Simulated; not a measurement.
## Run report: CrO3 (charge +1), single-point calculation

System: CrO3, charge +1, multiplicity 2.
Method: UKS LC-wPBE/def2-TZVP.

The geometry comes from this level: r2SCAN-D4/def2-TZVP.

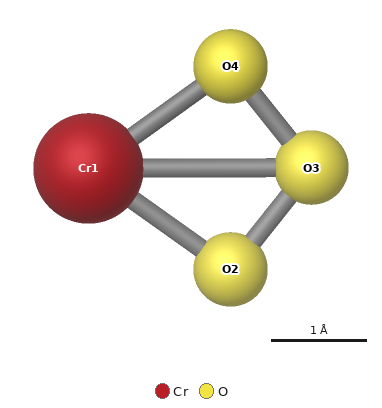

The input geometry (ball-and-stick view, seen on its broad side; atoms are numbered from 1 in the order of the input). Sticks mark near contacts.

## The input
```yaml
crystal:
  periodic: [false, false, false]
  atoms:
    - {symbol: Cr, position_ang: [-1.113496, -0.736484, 0.013423]}
    - {symbol: O, position_ang: [0.727105, -0.807761, 0.005050]}
    - {symbol: O, position_ang: [0.845297, 0.559097, -0.010180]}
    - {symbol: O, position_ang: [-0.458917, 0.985148, -0.008293]}
basis:
  gaussian: {orbitals: def2-TZVP, initial_orbitals: start.molden}
total_charge: 1
magnetization: {spin_polarized: true, initial_magnetization: 1}
hamiltonian: {xc: {name: LC-wPBE}}
scf: {omitted_lower_state_checks: [starts]}
output: {orbitals: {seedname: orbitals}}
```

Run on 2 threads of Arm Neoverse V1, 23 GiB of memory available, shared host.

Launched with:
```bash
dft run in.yaml --threads 2 --pin off --events-out ev --progress --plain --max-ram 4352MiB
```

## The program's output
```
Functional definition: LC-wPBE
  name "LC-wPBE"
  cite "Vydrov & Scuseria, J. Chem. Phys. 125, 234109 (2006) doi:10.1063/1.2409292"
  cite "Heyd & Scuseria, J. Chem. Phys. 120, 7274 (2004) doi:10.1063/1.1668634"
  cite "Ernzerhof & Perdew, J. Chem. Phys. 109, 3313 (1998) doi:10.1063/1.476928"
  cite "Perdew, Burke & Ernzerhof, Phys. Rev. Lett. 77, 3865 (1996) doi:10.1103/PhysRevLett.77.3865"
  parent pbe
  parameter omega = 0.4/bohr
  exchange = pbe_x_sr(omega) + exact_x_lr(omega)
  correlation = pbe_c
these checks for a lower state are left out or cut short: starts
882 factors; their error is unknown
242 factors; integrals over basis functions are off by at most 3.5e-5 eV
mean field evaluation 1: about -34542.1330 eV, gradient 6.9e0 eV
mean field evaluation 2: about -34542.2392 eV, gradient 1.7e-1 eV
mean field evaluation 4: about -34542.2180 eV, gradient 4.8e-3 eV
mean field evaluation 8: about -34542.2181 eV, gradient 1.7e-5 eV
mean field -34542.21805271 eV, -1269.4030998808 hartree, gradient 6.0e-6 eV, S^2 2.566455; 0 other end points of the search recorded, 0 dependent functions left out
reference -34542.21805272 eV, -1269.4030998810 hartree; 24, 23 occupied and 114, 115 virtual orbitals, 882 factors
Total energy: -34542.21805272 eV, -1269.4030998810 hartree
Checks for a lower state left out: starts
```

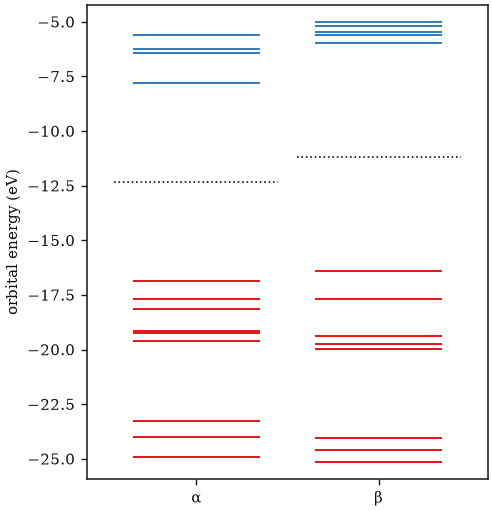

Orbital energies near the frontier for α and β spins; the dotted line parts filled from empty levels, and levels within 0.02 eV of each other stand side by side. α: highest filled −16.86 eV, lowest empty −7.78 eV, 9.08 eV apart; β: highest filled −16.42 eV, lowest empty −5.99 eV, 10.43 eV apart.

## Results in brief

| quantity | value |
| --- | --- |
| outcome | converged |
| total energy | −34542.2181 eV |
| ⟨S²⟩ | 2.566 |
| SCF solution under orbital rotations | stable |
| HOMO (either spin) | −16.42 eV |
| LUMO (either spin) | −7.78 eV |
| wall time | 15 s (CPU time 25 s) |
| peak memory | 0.34 GiB |

⟨S²⟩ is 2.57 against 0.75 for a pure state: the solution is spin-contaminated.
